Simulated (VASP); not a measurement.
Run report: BaTe, geometry relaxation (part 1 of 4)

- system: BaTe (slab, 6 atoms in the cell)
- method: Kohn-Sham DFT of a periodic cell, PBE, VASP PAW PBE potentials, gw, light, no spin polarisation (VASP 6.6.1)

The structure derives from an entry of the Crystallography Open Database. It belongs to a series of runs on one base structure; here: pseudo_set = gw, light; the (1 1 1) slab of BaTe, cut from the database cell, not relaxed.

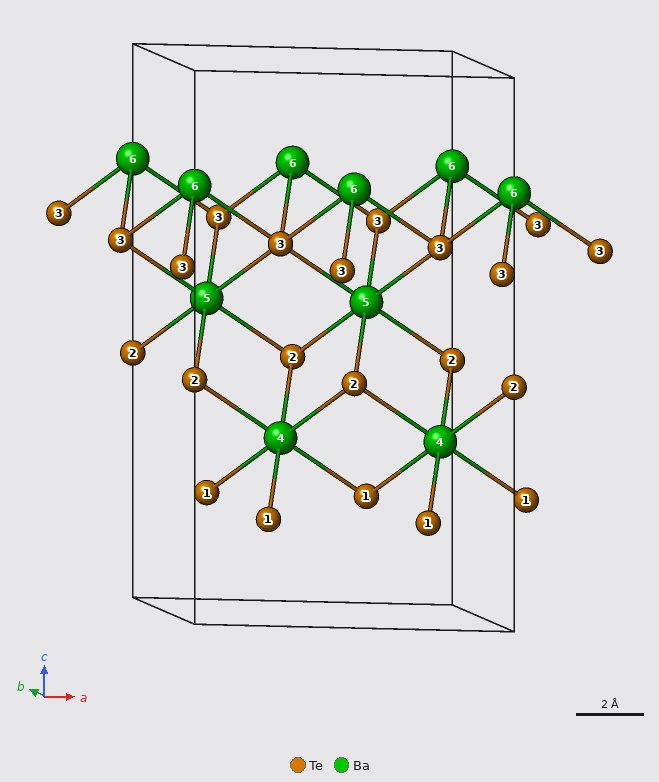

*The input geometry (ball-and-stick view of the 2 × 1 repeat of the cell, with the vacuum cut short, seen slightly off an axis; bonded neighbours outside the cell are drawn too; atoms are numbered from 1 in the order of the input).*

Near neighbours in the crystal (not all of them lie inside the picture): Te has 3 Ba at 3.41 Å; Te has 6 Ba at 3.41 Å; Ba has 6 Te at 3.41 Å; Ba has 3 Te at 3.41 Å.

INCAR
```
  ALGO = Normal
  DIPOL = 0.5 0.5 0.500
  EDIFF = 1E-7
  EDIFFG = -0.01
  ENCUT = 600
  GGA = PE
  IBRION = 2
  IDIPOL = 3
  ISIF = 2
  ISMEAR = -1
  LASPH = T
  LCHARG = F
  LDIPOL = T
  LREAL = F
  LWAVE = F
  NELM = 100
  NSW = 60
  PREC = Accurate
  SIGMA = 0.05
```

KPOINTS
```
k-points
0
Gamma
  5 5 1
```

POSCAR
```
BaTe
1.0
    4.8224682477      0.0000000000      0.0000000000
   -2.4112341238      4.1763800114      0.0000000000
    0.0000000000      0.0000000000     24.8438220897
Te Ba
3 3
Selective dynamics
Direct
    0.3333333333      0.6666666667      0.3018859165  F F F
    0.0000000000      0.0000000000      0.4603771833  F F F
    0.6666666667      0.3333333333      0.6188684501  T T T
    0.6666666667      0.3333333333      0.3811315499  F F F
    0.3333333333      0.6666666667      0.5396228167  T T T
    0.0000000000      0.0000000000      0.6981140835  T T T
```

Run as:
```bash
cat potpaw_PBE.64/Te_GW/POTCAR potpaw_PBE.64/Ba_sv_GW/POTCAR > POTCAR
mpirun -np 1 vasp_std > vasp.out
```

OSZICAR
```
N       E                     dE             d eps       ncg     rms          rms(c)
DAV:   1     0.661051547880E+03    0.66105E+03   -0.15929E+04   280   0.145E+03
DAV:   2     0.101746791675E+03   -0.55930E+03   -0.54555E+03   500   0.581E+02
DAV:   3    -0.218871736518E+02   -0.12363E+03   -0.12105E+03   480   0.248E+02
DAV:   4    -0.298571428463E+02   -0.79700E+01   -0.79523E+01   440   0.707E+01
DAV:   5    -0.301130516390E+02   -0.25591E+00   -0.25549E+00   448   0.136E+01    0.668E+00
DAV:   6    -0.444115031892E+02   -0.14298E+02   -0.22521E+01   360   0.261E+01    0.110E+01
DAV:   7    -0.262908775067E+02    0.18121E+02   -0.26758E+01   480   0.252E+01    0.316E+00
DAV:   8    -0.275382577119E+02   -0.12474E+01   -0.12470E+01   384   0.121E+01    0.258E+00
DAV:   9    -0.267925434951E+02    0.74571E+00   -0.17034E+00   424   0.681E+00    0.222E+00
DAV:  10    -0.264016349991E+02    0.39091E+00   -0.51035E-01   400   0.365E+00    0.110E+00
DAV:  11    -0.264610461904E+02   -0.59411E-01   -0.19302E-01   368   0.198E+00    0.119E+00
DAV:  12    -0.264583732764E+02    0.26729E-02   -0.64534E-01   376   0.169E+00    0.157E+00
DAV:  13    -0.264456697364E+02    0.12704E-01   -0.65875E-01   320   0.177E+00    0.126E+00
DAV:  14    -0.263448825910E+02    0.10079E+00   -0.45928E-02   396   0.113E+00    0.318E-01
DAV:  15    -0.263431488761E+02    0.17337E-02   -0.14338E-02   480   0.519E-01    0.190E-01
DAV:  16    -0.263432754863E+02   -0.12661E-03   -0.10006E-03   472   0.194E-01    0.167E-01
DAV:  17    -0.263435981731E+02   -0.32269E-03   -0.25654E-03   320   0.198E-01    0.156E-01
DAV:  18    -0.263432152741E+02    0.38290E-03   -0.80184E-04   472   0.144E-01    0.105E-01
DAV:  19    -0.263429053572E+02    0.30992E-03   -0.16695E-04   440   0.669E-02    0.305E-02
DAV:  20    -0.263428985922E+02    0.67650E-05   -0.13443E-04   328   0.470E-02    0.250E-02
DAV:  21    -0.263429998421E+02   -0.10125E-03   -0.10564E-04   456   0.373E-02    0.455E-02
DAV:  22    -0.263429402949E+02    0.59547E-04   -0.35997E-05   400   0.277E-02    0.132E-02
DAV:  23    -0.263429527613E+02   -0.12466E-04   -0.20882E-05   464   0.162E-02    0.103E-02
DAV:  24    -0.263429770552E+02   -0.24294E-04   -0.63967E-06   432   0.975E-03    0.205E-02
DAV:  25    -0.263429680697E+02    0.89855E-05   -0.80884E-06   328   0.105E-02    0.994E-03
DAV:  26    -0.263429687473E+02   -0.67758E-06   -0.58633E-06   416   0.902E-03    0.386E-03
DAV:  27    -0.263429718387E+02   -0.30915E-05   -0.14091E-06   352   0.589E-03    0.320E-03
DAV:  28    -0.263429761210E+02   -0.42823E-05   -0.67029E-07   304   0.352E-03    0.470E-03
DAV:  29    -0.263429779746E+02   -0.18536E-05   -0.53552E-07   280   0.356E-03    0.222E-03
DAV:  30    -0.263429795154E+02   -0.15408E-05   -0.39832E-07   256   0.349E-03    0.678E-04
DAV:  31    -0.263429801479E+02   -0.63252E-06   -0.62295E-08   216   0.271E-03    0.359E-04
DAV:  32    -0.263429806544E+02   -0.50649E-06   -0.37181E-08   216   0.239E-03    0.537E-04
DAV:  33    -0.263429808566E+02   -0.20220E-06   -0.23818E-08   200   0.179E-03    0.915E-04
DAV:  34    -0.263429809290E+02   -0.72440E-07   -0.13795E-08   188   0.166E-03
   1 F= -.26342981E+02 E0= -.26306641E+02  d E =-.263430E+02
       N       E                     dE             d eps       ncg     rms          rms(c)
DAV:   1    -0.263593002459E+02   -0.16319E-01   -0.41665E+00   316   0.867E+00    0.380E-01
DAV:   2    -0.264106024698E+02   -0.51302E-01   -0.24530E-01   448   0.404E+00    0.904E-01
DAV:   3    -0.263921192692E+02    0.18483E-01   -0.60044E-02   456   0.106E+00    0.437E-01
DAV:   4    -0.263805799636E+02    0.11539E-01   -0.11099E-02   428   0.451E-01    0.162E-01
DAV:   5    -0.263801263833E+02    0.45358E-03   -0.16638E-03   416   0.188E-01    0.933E-02
DAV:   6    -0.263800578391E+02    0.68544E-04   -0.43046E-04   440   0.124E-01    0.444E-02
DAV:   7    -0.263800514535E+02    0.63856E-05   -0.74493E-05   432   0.530E-02    0.290E-02
DAV:   8    -0.263800319988E+02    0.19455E-04   -0.80581E-06   432   0.208E-02    0.178E-02
DAV:   9    -0.263800258409E+02    0.61580E-05   -0.10394E-05   368   0.147E-02    0.567E-03
DAV:  10    -0.263800260667E+02   -0.22577E-06   -0.33629E-06   408   0.938E-03    0.272E-03
DAV:  11    -0.263800265861E+02   -0.51944E-06   -0.25206E-07   224   0.399E-03    0.305E-03
DAV:  12    -0.263800272516E+02   -0.66549E-06   -0.11394E-07   224   0.423E-03    0.238E-03
DAV:  13    -0.263800276789E+02   -0.42730E-06   -0.99788E-08   216   0.358E-03    0.126E-03
DAV:  14    -0.263800279725E+02   -0.29357E-06   -0.32233E-08   188   0.381E-03    0.123E-03
DAV:  15    -0.263800285769E+02   -0.60445E-06   -0.68270E-08   204   0.191E-03    0.736E-04
DAV:  16    -0.263800286431E+02   -0.66143E-07   -0.20080E-08   176   0.286E-03
   2 F= -.26380029E+02 E0= -.26344947E+02  d E =-.370477E-01
       N       E                     dE             d eps       ncg     rms          rms(c)
DAV:   1    -0.262460800559E+02    0.13395E+00   -0.30008E+01   324   0.235E+01    0.154E+00
DAV:   2    -0.265137379870E+02   -0.26766E+00   -0.20602E+00   448   0.909E+00    0.171E+00
DAV:   3    -0.268370306666E+02   -0.32329E+00   -0.15143E+00   440   0.326E+00    0.192E+00
DAV:   4    -0.264380138380E+02    0.39902E+00   -0.89749E-02   416   0.199E+00    0.698E-01
DAV:   5    -0.264252609246E+02    0.12753E-01   -0.43264E-02   448   0.793E-01    0.415E-01
DAV:   6    -0.264245735195E+02    0.68741E-03   -0.58014E-03   432   0.416E-01    0.268E-01
DAV:   7    -0.264253705148E+02   -0.79700E-03   -0.25275E-03   408   0.253E-01    0.201E-01
DAV:   8    -0.264242302966E+02    0.11402E-02   -0.61867E-04   392   0.140E-01    0.838E-02
DAV:   9    -0.264242489466E+02   -0.18650E-04   -0.64470E-05   432   0.568E-02    0.761E-02
DAV:  10    -0.264240951410E+02    0.15381E-03   -0.11566E-04   376   0.461E-02    0.293E-02
DAV:  11    -0.264240970982E+02   -0.19572E-05   -0.48411E-05   392   0.358E-02    0.110E-02
DAV:  12    -0.264240980338E+02   -0.93560E-06   -0.65256E-06   464   0.182E-02    0.759E-03
DAV:  13    -0.264240994205E+02   -0.13867E-05   -0.10570E-06   432   0.609E-03    0.496E-03
DAV:  14    -0.264241030037E+02   -0.35831E-05   -0.66561E-07   304   0.421E-03    0.449E-03
DAV:  15    -0.264241040147E+02   -0.10110E-05   -0.20010E-07   256   0.312E-03    0.405E-03
DAV:  16    -0.264241049198E+02   -0.90519E-06   -0.16808E-07   232   0.354E-03    0.149E-03
DAV:  17    -0.264241059806E+02   -0.10607E-05   -0.18726E-07   232   0.299E-03    0.763E-04
DAV:  18    -0.264241065976E+02   -0.61707E-06   -0.57404E-08   188   0.380E-03    0.904E-04
DAV:  19    -0.264241072184E+02   -0.62074E-06   -0.40738E-08   204   0.307E-03    0.576E-04
DAV:  20    -0.264241074121E+02   -0.19375E-06   -0.24987E-08   184   0.243E-03    0.302E-04
DAV:  21    -0.264241074683E+02   -0.56121E-07   -0.14822E-08   172   0.166E-03
   3 F= -.26424107E+02 E0= -.26391914E+02  d E =-.811265E-01
       N       E                     dE             d eps       ncg     rms          rms(c)
DAV:   1    -0.264239445988E+02    0.16281E-03   -0.10300E-01   316   0.135E+00    0.460E-02
DAV:   2    -0.264244626935E+02   -0.51809E-03   -0.35112E-03   396   0.519E-01    0.727E-02
DAV:   3    -0.264245228207E+02   -0.60127E-04   -0.67608E-04   456   0.145E-01    0.710E-02
DAV:   4    -0.264242493991E+02    0.27342E-03   -0.17838E-04   420   0.631E-02    0.165E-02
DAV:   5    -0.264242462376E+02    0.31615E-05   -0.33024E-05   432   0.293E-02    0.689E-03
DAV:   6    -0.264242466110E+02   -0.37344E-06   -0.44897E-06   448   0.137E-02    0.299E-03
DAV:   7    -0.264242467144E+02   -0.10332E-06   -0.25241E-07   280   0.500E-03    0.172E-03
DAV:   8    -0.264242468673E+02   -0.15295E-06   -0.57563E-07   376   0.441E-03    0.686E-04
DAV:   9    -0.264242468847E+02   -0.17420E-07   -0.39975E-08   188   0.216E-03
   4 F= -.26424247E+02 E0= -.26392205E+02  d E =-.812660E-01
       N       E                     dE             d eps       ncg     rms          rms(c)
DAV:   1    -0.264248425257E+02   -0.59566E-03   -0.85022E-01   356   0.374E+00    0.204E-01
DAV:   2    -0.264307951263E+02   -0.59526E-02   -0.40674E-02   384   0.172E+00    0.199E-01
DAV:   3    -0.264361107293E+02   -0.53156E-02   -0.11892E-02   456   0.496E-01    0.433E-01
DAV:   4    -0.264286152493E+02    0.74955E-02   -0.36851E-03   408   0.268E-01    0.670E-02
DAV:   5    -0.264285727648E+02    0.42485E-04   -0.33238E-04   432   0.131E-01    0.401E-02
DAV:   6    -0.264285767864E+02   -0.40216E-05   -0.68723E-05   472   0.470E-02    0.243E-02
DAV:   7    -0.264285647428E+02    0.12044E-04   -0.11896E-05   400   0.187E-02    0.929E-03
DAV:   8    -0.264285640482E+02    0.69459E-06   -0.20480E-06   480   0.896E-03    0.447E-03
DAV:   9    -0.264285639283E+02    0.11994E-06   -0.60325E-07   376   0.478E-03    0.165E-03
DAV:  10    -0.264285639694E+02   -0.41120E-07   -0.10757E-07   240   0.221E-03
   5 F= -.26428564E+02 E0= -.26396448E+02  d E =-.431708E-02
       N       E                     dE             d eps       ncg     rms          rms(c)
DAV:   1    -0.263968481029E+02    0.31716E-01   -0.75378E+00   356   0.112E+01    0.549E-01
DAV:   2    -0.264554814666E+02   -0.58633E-01   -0.47650E-01   384   0.457E+00    0.504E-01
DAV:   3    -0.265087775905E+02   -0.53296E-01   -0.16241E-01   448   0.146E+00    0.128E+00
DAV:   4    -0.264411502518E+02    0.67627E-01   -0.64766E-02   416   0.861E-01    0.212E-01
DAV:   5    -0.264401670818E+02    0.98317E-03   -0.31798E-03   432   0.365E-01    0.124E-01
DAV:   6    -0.264401811483E+02   -0.14066E-04   -0.89386E-04   464   0.159E-01    0.856E-02
DAV:   7    -0.264400361878E+02    0.14496E-03   -0.15386E-04   400   0.797E-02    0.427E-02
DAV:   8    -0.264399962029E+02    0.39985E-04   -0.38513E-05   512   0.404E-02    0.204E-02
DAV:   9    -0.264399899819E+02    0.62210E-05   -0.85802E-06   408   0.155E-02    0.991E-03
DAV:  10    -0.264399869207E+02    0.30612E-05   -0.43937E-06   440   0.897E-03    0.412E-03
DAV:  11    -0.264399870795E+02   -0.15879E-06   -0.52197E-07   336   0.429E-03    0.325E-03
DAV:  12    -0.264399874374E+02   -0.35790E-06   -0.16087E-07   216   0.302E-03    0.128E-03
DAV:  13    -0.264399876417E+02   -0.20429E-06   -0.59445E-08   216   0.356E-03    0.839E-04
DAV:  14    -0.264399879012E+02   -0.25949E-06   -0.54859E-08   208   0.260E-03    0.631E-04
DAV:  15    -0.264399880705E+02   -0.16933E-06   -0.47975E-08   216   0.306E-03    0.472E-04
DAV:  16    -0.264399881113E+02   -0.40806E-07   -0.16418E-08   200   0.178E-03
   6 F= -.26439988E+02 E0= -.26407668E+02  d E =-.157412E-01
       N       E                     dE             d eps       ncg     rms          rms(c)
DAV:   1    -0.262694994388E+02    0.17049E+00   -0.29738E+01   356   0.225E+01    0.110E+00
DAV:   2    -0.265003942950E+02   -0.23089E+00   -0.20652E+00   392   0.805E+00    0.996E-01
DAV:   3    -0.268235788739E+02   -0.32318E+00   -0.10578E+00   456   0.287E+00    0.326E+00
DAV:   4    -0.264607589788E+02    0.36282E+00   -0.88730E-01   424   0.181E+00    0.470E-01
DAV:   5    -0.264565847591E+02    0.41742E-02   -0.15749E-02   432   0.824E-01    0.284E-01
DAV:   6    -0.264561120231E+02    0.47274E-03   -0.23950E-03   480   0.336E-01    0.193E-01
DAV:   7    -0.264561271196E+02   -0.15096E-04   -0.11536E-03   440   0.176E-01    0.103E-01
DAV:   8    -0.264559725402E+02    0.15458E-03   -0.45744E-04   440   0.102E-01    0.612E-02
DAV:   9    -0.264559361085E+02    0.36432E-04   -0.31734E-05   472   0.419E-02    0.540E-02
DAV:  10    -0.264558757318E+02    0.60377E-04   -0.99106E-06   448   0.150E-02    0.407E-02
DAV:  11    -0.264558012340E+02    0.74498E-04   -0.92070E-05   344   0.357E-02    0.151E-02
DAV:  12    -0.264558001975E+02    0.10365E-05   -0.21289E-05   448   0.259E-02    0.853E-03
DAV:  13    -0.264558003626E+02   -0.16511E-06   -0.13461E-06   384   0.942E-03    0.548E-03
DAV:  14    -0.264558010527E+02   -0.69009E-06   -0.71825E-07   360   0.478E-03    0.455E-03
DAV:  15    -0.264558006596E+02    0.39310E-06   -0.86979E-07   336   0.404E-03    0.234E-03
DAV:  16    -0.264558009513E+02   -0.29168E-06   -0.31374E-07   288   0.266E-03    0.158E-03
DAV:  17    -0.264558012051E+02   -0.25378E-06   -0.53219E-08   208   0.325E-03    0.928E-04
DAV:  18    -0.264558013910E+02   -0.18595E-06   -0.81216E-08   224   0.213E-03    0.741E-04
DAV:  19    -0.264558014481E+02   -0.57022E-07   -0.22218E-08   196   0.277E-03
   7 F= -.26455801E+02 E0= -.26423048E+02  d E =-.315546E-01
       N       E                     dE             d eps       ncg     rms          rms(c)
DAV:   1    -0.256393039170E+02    0.81650E+00   -0.11354E+02   348   0.447E+01    0.429E+00
DAV:   2    -0.265489169659E+02   -0.90961E+00   -0.92234E+00   392   0.146E+01    0.255E+00
DAV:   3    -0.297871666689E+02   -0.32382E+01   -0.13304E+00   432   0.611E+00    0.720E+00
DAV:   4    -0.264633540162E+02    0.33238E+01   -0.35036E+00   424   0.447E+00    0.139E+00
DAV:   5    -0.264643504885E+02   -0.99647E-03   -0.10332E-01   408   0.183E+00    0.109E+00
DAV:   6    -0.264619213564E+02    0.24291E-02   -0.16503E-02   496   0.786E-01    0.828E-01
DAV:   7    -0.264608909545E+02    0.10304E-02   -0.69184E-03   464   0.436E-01    0.339E-01
DAV:   8    -0.264601462962E+02    0.74466E-03   -0.25739E-03   440   0.247E-01    0.158E-01
DAV:   9    -0.264600143849E+02    0.13191E-03   -0.29496E-04   456   0.121E-01    0.135E-01
DAV:  10    -0.264597935424E+02    0.22084E-03   -0.16706E-04   424   0.560E-02    0.733E-02
DAV:  11    -0.264597095096E+02    0.84033E-04   -0.19727E-04   392   0.532E-02    0.262E-02
DAV:  12    -0.264596937193E+02    0.15790E-04   -0.66389E-05   448   0.373E-02    0.172E-02
DAV:  13    -0.264596937261E+02   -0.68085E-08   -0.82675E-06   464   0.166E-02    0.125E-02
DAV:  14    -0.264596956551E+02   -0.19290E-05   -0.13553E-05   344   0.155E-02    0.337E-03
DAV:  15    -0.264596964399E+02   -0.78483E-06   -0.29240E-06   448   0.929E-03    0.251E-03
DAV:  16    -0.264596973799E+02   -0.94001E-06   -0.21801E-07   248   0.321E-03    0.160E-03
DAV:  17    -0.264596978787E+02   -0.49881E-06   -0.13169E-07   224   0.276E-03    0.865E-04
DAV:  18    -0.264596982093E+02   -0.33060E-06   -0.10789E-07   224   0.346E-03    0.337E-04
DAV:  19    -0.264596984322E+02   -0.22284E-06   -0.75360E-08   216   0.331E-03    0.367E-04
DAV:  20    -0.264596985612E+02   -0.12905E-06   -0.53312E-08   216   0.296E-03    0.402E-04
DAV:  21    -0.264596986184E+02   -0.57125E-07   -0.22565E-08   188   0.242E-03
   8 F= -.26459699E+02 E0= -.26426035E+02  d E =-.354517E-01
       N       E                     dE             d eps       ncg     rms          rms(c)
DAV:   1    -0.263507387340E+02    0.10896E+00   -0.18059E+01   340   0.172E+01    0.149E+00
DAV:   2    -0.265887600276E+02   -0.23802E+00   -0.12062E+00   376   0.701E+00    0.164E+00
DAV:   3    -0.266957699345E+02   -0.10701E+00   -0.12927E+00   432   0.266E+00    0.190E+00
DAV:   4    -0.264691502249E+02    0.22662E+00   -0.54482E-02   408   0.158E+00    0.646E-01
DAV:   5    -0.264632762971E+02    0.58739E-02   -0.16440E-02   424   0.698E-01    0.394E-01
DAV:   6    -0.264628048110E+02    0.47149E-03   -0.24381E-03   472   0.326E-01    0.252E-01
DAV:   7    -0.264627363881E+02    0.68423E-04   -0.12671E-03   384   0.170E-01    0.921E-02
DAV:   8    -0.264625567514E+02    0.17964E-03   -0.38243E-04   424   0.101E-01    0.343E-02
DAV:   9    -0.264625331122E+02    0.23639E-04   -0.50658E-05   432   0.483E-02    0.226E-02
DAV:  10    -0.264625280672E+02    0.50451E-05   -0.28108E-05   440   0.243E-02    0.108E-02
DAV:  11    -0.264625276505E+02    0.41671E-06   -0.77082E-06   416   0.154E-02    0.615E-03
DAV:  12    -0.264625276472E+02    0.32533E-08   -0.13465E-06   392   0.610E-03    0.160E-03
DAV:  13    -0.264625285999E+02   -0.95271E-06   -0.76929E-07   360   0.384E-03    0.202E-03
DAV:  14    -0.264625292187E+02   -0.61875E-06   -0.19849E-07   232   0.280E-03    0.383E-04
DAV:  15    -0.264625297325E+02   -0.51380E-06   -0.73987E-08   216   0.293E-03    0.221E-04
DAV:  16    -0.264625300143E+02   -0.28187E-06   -0.31305E-08   224   0.151E-03    0.163E-04
DAV:  17    -0.264625303356E+02   -0.32129E-06   -0.47234E-08   212   0.174E-03    0.151E-04
DAV:  18    -0.264625304479E+02   -0.11223E-06   -0.97737E-09   196   0.115E-03    0.114E-04
DAV:  19    -0.264625305567E+02   -0.10887E-06   -0.87407E-09   200   0.122E-03    0.569E-05
DAV:  20    -0.264625306172E+02   -0.60513E-07   -0.48809E-09   188   0.772E-04
   9 F= -.26462531E+02 E0= -.26429221E+02  d E =-.382837E-01
       N       E                     dE             d eps       ncg     rms          rms(c)
DAV:   1    -0.264546827276E+02    0.78478E-02   -0.34756E+00   316   0.908E+00    0.286E-01
DAV:   2    -0.264712231299E+02   -0.16540E-01   -0.16479E-01   424   0.390E+00    0.297E-01
DAV:   3    -0.264866117560E+02   -0.15389E-01   -0.27684E-02   456   0.844E-01    0.478E-01
DAV:   4    -0.264689567410E+02    0.17655E-01   -0.24512E-02   416   0.385E-01    0.106E-01
DAV:   5    -0.264690338490E+02   -0.77108E-04   -0.15718E-03   440   0.190E-01    0.103E-01
DAV:   6    -0.264687888146E+02    0.24503E-03   -0.33767E-04   412   0.115E-01    0.343E-02
DAV:   7    -0.264688523658E+02   -0.63551E-04   -0.63979E-05   384   0.495E-02    0.400E-02
DAV:   8    -0.264687889205E+02    0.63445E-04   -0.34088E-05   432   0.286E-02    0.837E-03
DAV:   9    -0.264687974519E+02   -0.85313E-05   -0.12193E-05   360   0.201E-02    0.127E-02
DAV:  10    -0.264687907987E+02    0.66531E-05   -0.59135E-06   440   0.120E-02    0.368E-03
DAV:  11    -0.264687907272E+02    0.71534E-07   -0.11147E-06   416   0.631E-03    0.200E-03
DAV:  12    -0.264687910113E+02   -0.28413E-06   -0.93810E-08   232   0.244E-03    0.191E-03
DAV:  13    -0.264687914052E+02   -0.39386E-06   -0.66338E-08   212   0.290E-03    0.118E-03
DAV:  14    -0.264687916212E+02   -0.21604E-06   -0.33123E-08   168   0.263E-03    0.574E-04
DAV:  15    -0.264687919299E+02   -0.30867E-06   -0.30877E-08   200   0.199E-03    0.281E-04
DAV:  16    -0.264687921411E+02   -0.21125E-06   -0.19934E-08   168   0.210E-03    0.136E-04
DAV:  17    -0.264687922495E+02   -0.10838E-06   -0.16402E-08   164   0.157E-03    0.973E-05
```

Cost: the PBE relaxation behind this (6 atoms in its input) took 33 min on one MPI rank of Intel Xeon Platinum 8375C (Ice Lake). The host was shared with other jobs, which can slow a run.
